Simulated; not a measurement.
# Preparing Cs2S (Pnma) as a host crystal, part 2 of 3

Aim: the runs on the perfect crystal Cs2S (Pnma) that a defect calculation needs first.

Plane-wave PAW DFT, LDA; relaxation of the host's cell and atoms (the session's first sound run).

So far: The structure; Host cell relaxation.

### 3. Dielectric tensors of the host

The response to a uniform electric field gives the electronic dielectric tensor.

This step: plane-wave PAW DFPT, PBEsol; dielectric tensors, Born charges and zone-centre modes of the host.

eps/input.yaml

```yaml
crystal:
  lattice:
    - [8.2428209635, 0.0, 0.0]
    - [0.0, 5.1862888745, 0.0]
    - [0.0, 0.0, 10.1080325868]
  atoms:
    - { symbol: Cs, position: [0.4705477464, 0.75, 0.3248253601] }
    - { symbol: Cs, position: [0.5294522536, 0.25, 0.6751746399] }
    - { symbol: Cs, position: [0.9705477464, 0.75, 0.1751746399] }
    - { symbol: Cs, position: [0.0294522536, 0.25, 0.8248253601] }
    - { symbol: Cs, position: [0.3536154438, 0.75, 0.9276789093] }
    - { symbol: Cs, position: [0.6463845562, 0.25, 0.0723210907] }
    - { symbol: Cs, position: [0.8536154438, 0.75, 0.5723210907] }
    - { symbol: Cs, position: [0.1463845562, 0.25, 0.4276789093] }
    - { symbol: S, position: [0.2578892933, 0.75, 0.6123920438] }
    - { symbol: S, position: [0.7421107067, 0.25, 0.3876079562] }
    - { symbol: S, position: [0.7578892933, 0.75, 0.8876079562] }
    - { symbol: S, position: [0.2421107067, 0.25, 0.1123920438] }
basis:
  ecutwfc: 420
hamiltonian:
  xc: pbesol
kpoints:
  mp_grid: { grid: [3, 5, 3] }
scf:
  occupations: { method: fixed }
  max_iter: 100
phonons:
  method: dfpt
  dielectric: true
  rigid_motions: translations
```

Launch:

```
dft run input.yaml --threads 4 --pin off --max-ram 7536MiB --backend cpu --events-out ev --progress --plain --runs-dir out
```

Numbers of over 12 decimals in the logs are rounded to 6 here.

The log of the run:

```text
[...]
Crystal: 12 atoms, lattice volume = 432.115 Å³
Basis set: ecut = 420 eV, 8471 PW (Γ), exchange–correlation on 120×72×144 points (8 copies of the dense FFT grid, shifted against one another)
Bands: 60, of which v1, the nominal top of the filled ones, is band 48 counted from 1 (47 counted from 0)
Symmetry: 8 space group operations
k-points: 23 of 45 (irreducible under 1 space group operation, time reversal used)
[...]
SCF iter   1: F=—  HF=-48238.508354 eV  |F-HF|=—  |Δ(HF+E_count)|=         —  Δρ=3.43e-3  dr2=1.17e-1  ethr=1.77e-3  ⟨swp⟩=7.3  Hψ=5863  notcnv=0  defer=207
[...]
SCF iter   9: F=-48238.484125 eV  HF=-48238.484125 eV  |F-HF|=0.00e0  |Δ(HF+E_count)|=  9.46e-11  Δρ=5.87e-8  dr2=1.72e-11  ethr=1.00e-12  ⟨swp⟩=23.2  Hψ=11259  notcnv=0
SCF 1 converged in 9 iterations: F = -48238.484125 eV  dr2 = 1.72e-11
[...]
NSCF: frozen V_eff on 7 k-points
[...]
DFPT response loops at q = (0, 0, 0) (fractional): preconditioner auto → Resta (q_TF=auto, 2.123 Å⁻¹)  ε∞=4.9 (no band partly filled); β = 1.00, the filter's whole step (`scf.mixing.beta` (0.50) is not read by the response loops at its default; [...]
DFPT response loops at Γ: preconditioner auto → Resta (q_TF=auto, 2.123 Å⁻¹)  ε∞=4.9 (no band partly filled); β = 1.00, the filter's whole step (`scf.mixing.beta` (0.50) is not read by the response loops at its default; [...]
── the response to a field inside a basis, on 4×6×4 k-points: an SCF that follows is theirs, and a resumed run solves both again ──
Bands: 49, of which v1, the nominal top of the filled ones, is band 48 counted from 1 (47 counted from 0)
k-points: 12 of 96
[...]
Eigensolver: Dense (12 Hₖ)
SCF iter   1: F=—  HF=-48238.147760 eV  |F-HF|=—  |Δ(HF+E_count)|=         —  Δρ=3.35e-4  dr2=2.62e-4  ethr=1.00e-1
[...]
SCF iter   5: F=-48238.147845 eV  HF=-48238.147845 eV  |F-HF|=6.10e-9  |Δ(HF+E_count)|=   3.01e-7  Δρ=9.53e-7  dr2=5.69e-9  ethr=2.19e-10
SCF 1 converged in 5 iterations: F = -48238.147845 eV  dr2 = 5.69e-9
[...]
WARN: field response: ε∞ stands inside a basis, on 4×6×4 points; [...]
SCF converged after 9 iterations
Free energy (F): -48238.484125 eV
[...]
Internal energy: -48238.484125 eV  (E = F + TS)
E sigma→0 (E₀):  -48238.484125 eV
Fermi energy:    5.903603 eV
[...]
--- Band table (eV; the first three rows and the last of 23) ---
[...]
[... further k-points left out ...]
--- Phonons (Γ-DFPT): 9 representative perturbations + reference (Σ response iterations 52) ---
  k mesh reduced under 1 symmetry operation, with k and −k counted as one. Each operation leaves every solved perturbation unchanged. A smaller set is not considered because the run solves the response to a homogeneous field
  ASR residual: 3.493e-5 → 0.000e0 eV/Å²; symmetrization residual: 3.540e-6 eV/Å²
  ASR residual per site (eV/Å²): 3.42e-5 3.42e-5 3.42e-5 3.42e-5 3.49e-5 3.49e-5 3.49e-5 3.49e-5 1.72e-5 1.72e-5 1.72e-5 1.72e-5
  Γ frequencies (cm⁻¹): 0.00 0.00 0.00 34.17 38.29 40.92 41.08 46.94 47.61 49.03 50.09 55.87 56.20 60.52 61.87 64.88 64.96 65.48 68.24 70.02 73.00 77.76 79.81 84.94 128.56 129.25 137.28 141.52 144.00 146.55 149.18 159.70 167.65 170.38 193.78 195.32
  ε∞ (high-frequency dielectric tensor):
        4.332033     0.000000     0.000000
        0.000000     4.299200     0.000000
        0.000000     0.000000     4.493916
  ε⁰ (static dielectric tensor: ions relaxed, cell fixed):
       10.419005    -0.000000     0.000000
       -0.000000     9.755040    -0.000000
        0.000000    -0.000000     9.447177
  ε⁰ − ε∞ (ionic part):
        6.086972    -0.000000     0.000000
       -0.000000     5.455841    -0.000000
        0.000000    -0.000000     4.953261
  softest optical mode at Γ: 34.17 cm⁻¹; the repairs (sum rule, projections) moved no ω² at Γ by more than (1.12 cm⁻¹)²
  Born effective charges Z* (e; rows j = field, columns β = displacement):
    site 0:
         1.26036   -0.00000    0.00538
         0.00000    1.36260    0.00000
         0.03792   -0.00000    1.21203
    site 1:
         1.26036    0.00000    0.00538
        -0.00000    1.36260    0.00000
         0.03792   -0.00000    1.21203
    site 2:
         1.26036   -0.00000   -0.00538
         0.00000    1.36260    0.00000
        -0.03792   -0.00000    1.21203
    site 3:
         1.26036    0.00000   -0.00538
        -0.00000    1.36260    0.00000
        -0.03792   -0.00000    1.21203
    site 4:
         1.13011   -0.00000   -0.06698
         0.00000    1.04304   -0.00000
        -0.08044   -0.00000    1.28034
    site 5:
         1.13011   -0.00000   -0.06698
         0.00000    1.04304    0.00000
        -0.08044    0.00000    1.28034
    site 6:
         1.13011   -0.00000    0.06698
         0.00000    1.04304    0.00000
         0.08044    0.00000    1.28034
    site 7:
         1.13011   -0.00000    0.06698
         0.00000    1.04304    0.00000
         0.08044   -0.00000    1.28034
    site 8:
        -2.39046   -0.00000   -0.03011
        -0.00000   -2.40563   -0.00000
        -0.10720    0.00000   -2.49237
    site 9:
        -2.39046    0.00000   -0.03011
         0.00000   -2.40563    0.00000
        -0.10720    0.00000   -2.49237
    site 10:
        -2.39046   -0.00000    0.03011
[...]
site 11:
[...]
Z* charge neutrality: 3.643e-2 e pre-enforcement
  solved inside a basis spanned on kpoints, on 4×6×4 k-points, its susceptibility summed on 6×10×6: ε∞ is read to err by 3.6e-2, Z* by 1.6e-2 e (field_mesh: kpoints solves on kpoints); Z* is corrected for what the basis lacks
  optical modes at Γ without the LO–TO term, one row a degenerate level:
      ω (cm⁻¹)  modes    IR ((D/Å)²/amu)
[...]
optical modes at Γ + LO–TO along q̂ = [1.0000, 0.0000, 0.0000]:
      ω (cm⁻¹)  modes    IR ((D/Å)²/amu)
[...]
optical modes at Γ + LO–TO along q̂ = [0.0000, 1.0000, 0.0000]:
      ω (cm⁻¹)  modes    IR ((D/Å)²/amu)
[...]
optical modes at Γ + LO–TO along q̂ = [0.0000, 0.0000, 1.0000]:
      ω (cm⁻¹)  modes    IR ((D/Å)²/amu)
[...]
128.56      1            16.6592
        129.25      1             0.0000
        141.52      1             0.0000
        142.95      1             0.4091
        144.00      1            17.6245
        146.55      1             0.0000
        149.18      1             0.0000
        159.70      1             0.0000
        170.38      1             0.0000
        193.78      1             1.3665
        195.32      1             0.0000
        219.53      1            19.4994
```

Elapsed: 3.9 min, on 4 threads of Intel Xeon Platinum 8488C (Sapphire Rapids), shared host; peak memory 5.1 GiB.

Electronic dielectric tensor:

```
4.33 0.00 0.00
0.00 4.30 0.00
0.00 0.00 4.49
```

Static dielectric tensor:

```
10.42  0.00  0.00
 0.00  9.76  0.00
 0.00  0.00  9.45
```

The principal values of the electronic dielectric tensor are 4.30, 4.33 and 4.49. The principal values of the static dielectric tensor are 9.45, 9.76 and 10.42.

### 4. Primitive cell on a dense mesh

A dense mesh gives the host's converged energy, against which the supercell's sampling is tested.

This step: plane-wave PAW DFT, LDA; single point of the host's primitive cell on a dense mesh.

dense/input.yaml, as its differences from eps/input.yaml of step 3:

```diff
@@ -20,12 +20,9 @@
   ecutwfc: 420
+  xc_grid: 2
 hamiltonian:
-  xc: pbesol
+  xc: lda
 kpoints:
-  mp_grid: { grid: [3, 5, 3] }
+  mp_grid: { grid: [4, 5, 3] }
 scf:
-  occupations: { method: fixed }
-  max_iter: 100
-phonons:
-  method: dfpt
-  dielectric: true
-  rigid_motions: translations
+  occupations: { method: fermi_dirac, width: 0.01 }
+  max_iter: 80
```

The log of the run:

```text
[...]
Crystal: 12 atoms, lattice volume = 432.115 Å³
Basis set: ecut = 420 eV, 8471 PW (Γ), exchange–correlation on 120×72×144 points (8 copies of the dense FFT grid, shifted against one another)
Bands: 60, of which v1, the nominal top of the filled ones, is band 48 counted from 1 (47 counted from 0)
Symmetry: 8 space group operations
[...]
k-points: 18 of 60
[...]
SCF iter   1: F=—  HF=-47530.682703 eV  |F-HF|=—  |Δ(HF+E_count)|=         —  Δρ=4.75e-3  dr2=1.66e-1  ethr=1.77e-3  ⟨swp⟩=13.3  Hψ=6540  notcnv=0  defer=4
[...]
SCF iter   6: F=-47530.638399 eV  HF=-47530.638399 eV  |F-HF|=8.80e-9  |Δ(HF+E_count)|=   1.48e-6  Δρ=2.99e-6  dr2=5.51e-8  ethr=4.50e-10  ⟨swp⟩=2.5  Hψ=1979  notcnv=0
SCF 1 converged in 6 iterations: F = -47530.638399 eV  dr2 = 5.51e-8
[...]
SCF converged after 6 iterations
Free energy (F): -47530.638399 eV
[...]
Internal energy: -47530.638399 eV  (E = F + TS)
E sigma→0 (E₀):  -47530.638399 eV
Fermi energy:    6.886562 eV
[...]
```

Run time: 3.8 s. Hardware: 4 threads; peak memory 1.2 GiB.

### 5. Self-consistent run

This step: plane-wave PAW DFT, LDA; single point of the defect-free supercell, a test of its k-points.

System of this step: Cs2S (Pnma). The structure is orthorhombic, space group Pnma (No. 62). Conventional cell: a = 8.243 Å, b = 5.186 Å, c = 10.108 Å, α = 90.00°, β = 90.00°, γ = 90.00°. Nearest to Cs lie 5 S at 3.39 to 3.86 Å and 2 Cs at 3.87 Å. Nearest to Cs lie 4 S at 3.28 to 3.36 Å. S has 9 Cs at 3.28 to 3.86 Å nearest. Farther neighbours and most contacts between anions are not listed.

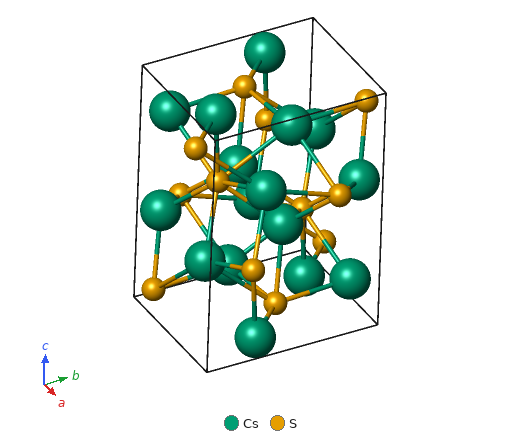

The cell of this step (caesium teal, sulfur orange). Some periodic images of atoms are drawn too.

pristine.sampling/input.yaml

```yaml
crystal:
  lattice:
    - [8.2428209635, 5.1862888745, 0.0]
    - [-8.2428209635, 5.1862888745, 0.0]
    - [0.0, 0.0, 10.1080325868]
  atoms:
    - { symbol: Cs, position: [0.1102738732, 0.6397261268, 0.3248253601] }
    - { symbol: Cs, position: [0.6102738732, 0.1397261268, 0.3248253601] }
    - { symbol: Cs, position: [0.3897261268, 0.8602738732, 0.6751746399] }
    - { symbol: Cs, position: [0.8897261268, 0.3602738732, 0.6751746399] }
    - { symbol: Cs, position: [0.3602738732, 0.3897261268, 0.1751746399] }
    - { symbol: Cs, position: [0.8602738732, 0.8897261268, 0.1751746399] }
    - { symbol: Cs, position: [0.1397261268, 0.1102738732, 0.8248253601] }
    - { symbol: Cs, position: [0.6397261268, 0.6102738732, 0.8248253601] }
    - { symbol: Cs, position: [0.0518077219, 0.6981922781, 0.9276789093] }
    - { symbol: Cs, position: [0.5518077219, 0.1981922781, 0.9276789093] }
    - { symbol: Cs, position: [0.4481922781, 0.8018077219, 0.0723210907] }
    - { symbol: Cs, position: [0.9481922781, 0.3018077219, 0.0723210907] }
    - { symbol: Cs, position: [0.3018077219, 0.4481922781, 0.5723210907] }
    - { symbol: Cs, position: [0.8018077219, 0.9481922781, 0.5723210907] }
    - { symbol: Cs, position: [0.1981922781, 0.0518077219, 0.4276789093] }
    - { symbol: Cs, position: [0.6981922781, 0.5518077219, 0.4276789093] }
    - { symbol: S, position: [0.0039446467, 0.7460553533, 0.6123920438] }
    - { symbol: S, position: [0.5039446467, 0.2460553533, 0.6123920438] }
    - { symbol: S, position: [0.4960553533, 0.7539446467, 0.3876079562] }
    - { symbol: S, position: [0.9960553533, 0.2539446467, 0.3876079562] }
    - { symbol: S, position: [0.2539446467, 0.4960553533, 0.8876079562] }
    - { symbol: S, position: [0.7539446467, 0.9960553533, 0.8876079562] }
    - { symbol: S, position: [0.2460553533, 0.0039446467, 0.1123920438] }
    - { symbol: S, position: [0.7460553533, 0.5039446467, 0.1123920438] }
basis:
  ecutwfc: 420
  xc_grid: 2
hamiltonian:
  xc: lda
kpoints:
  mp_grid: { grid: [1, 1, 1] }
scf:
  occupations: { method: fermi_dirac, width: 0.01 }
  max_iter: 80
```

The log of the run:

```text
[...]
Crystal: 24 atoms, lattice volume = 864.230 Å³
Basis set: ecut = 420 eV, 16951 PW (Γ), exchange–correlation on 144×144×144 points (8 copies of the dense FFT grid, shifted against one another)
Bands: 120, of which v1, the nominal top of the filled ones, is band 96 counted from 1 (95 counted from 0)
Symmetry: 16 space group operations
[...]
k-points: 1
[...]
SCF iter   1: F=—  HF=-95060.492780 eV  |F-HF|=—  |Δ(HF+E_count)|=         —  Δρ=3.97e-3  dr2=1.67e-1  ethr=1.77e-3  ⟨swp⟩=13.0  Hψ=707  notcnv=0
[...]
SCF iter   6: F=-95060.445146 eV  HF=-95060.445146 eV  |F-HF|=1.20e-8  |Δ(HF+E_count)|=   1.31e-6  Δρ=2.50e-6  dr2=9.26e-8  ethr=4.50e-10  ⟨swp⟩=3.0  Hψ=235  notcnv=0
SCF 1 converged in 6 iterations: F = -95060.445146 eV  dr2 = 9.26e-8
[...]
SCF converged after 6 iterations
Free energy (F): -95060.445146 eV
[...]
Internal energy: -95060.445146 eV  (E = F + TS)
E sigma→0 (E₀):  -95060.445146 eV
Fermi energy:    6.873039 eV
[...]
```

The job ended after 1.6 s (4 threads; peak memory 0.72 GiB; 5.1 s of CPU time).

Numbers from this step:

* energy over dense mesh: 0.03465 eV/atom

(Part 2 of 3 ends here.)

[Logs are printed without paths, hosts, clocks, repeated set-up lines and the standing remarks that a program may print on its own settings, such as how far it seeks lower states.]

[Hosts, paths, dates, database ids (printed as entryN), source tags and the programs' standing remarks are cut or masked in the printed files.]

[Runs of the host that timed out are not shown.]

[For some hosts the program warned that the k-mesh of the response run may be too coarse for force constants and the static dielectric constant; such warnings are not always shown.]
